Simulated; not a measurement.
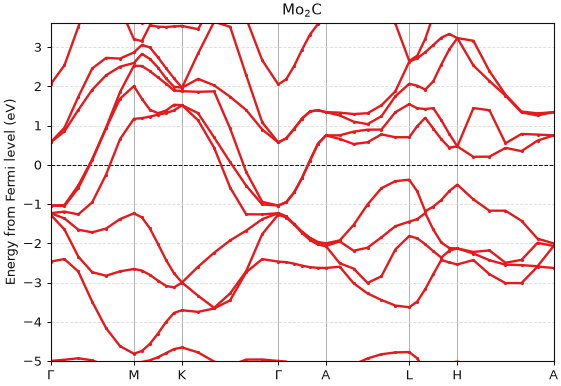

Band structure. Energies are counted from the Fermi level. The path runs straight from each named point to the next. The path has few k points, so lines between them are rough.

The material is CdI2-type Mo$_{2}$C, space group P-3m1 (No. 164), 3 atoms in the cell; a = 3.056 Å, c = 4.639 Å (hexagonal axes).

Computed with an electronic-structure code: PBEsol, all-electron LAPW, no spin polarisation, no spin-orbit coupling, 10×10×6 k mesh, Fermi-Dirac smearing of 0.05 eV.

### Metal, semiconductor or insulator?

A metal: bands cross the Fermi level along this path.

### Which levels at M lie nearest to the Fermi level?

At M the nearest levels lie 1.24 eV below and 1.17 eV above the Fermi level.

The cell is at −6 GPa in this functional. The cell comes from a database of computed structures, and whether it is the stable form of this composition wasn't checked. Bands are joined in order of energy, so crossings between the computed points show as kinks or gaps.

The PBEsol band structure behind this (3 atoms in its input) took 21 s on 2 threads of Arm Neoverse V2, with a peak memory of 0.46 GiB. The host was shared, so the time is rough. The program was a development build.
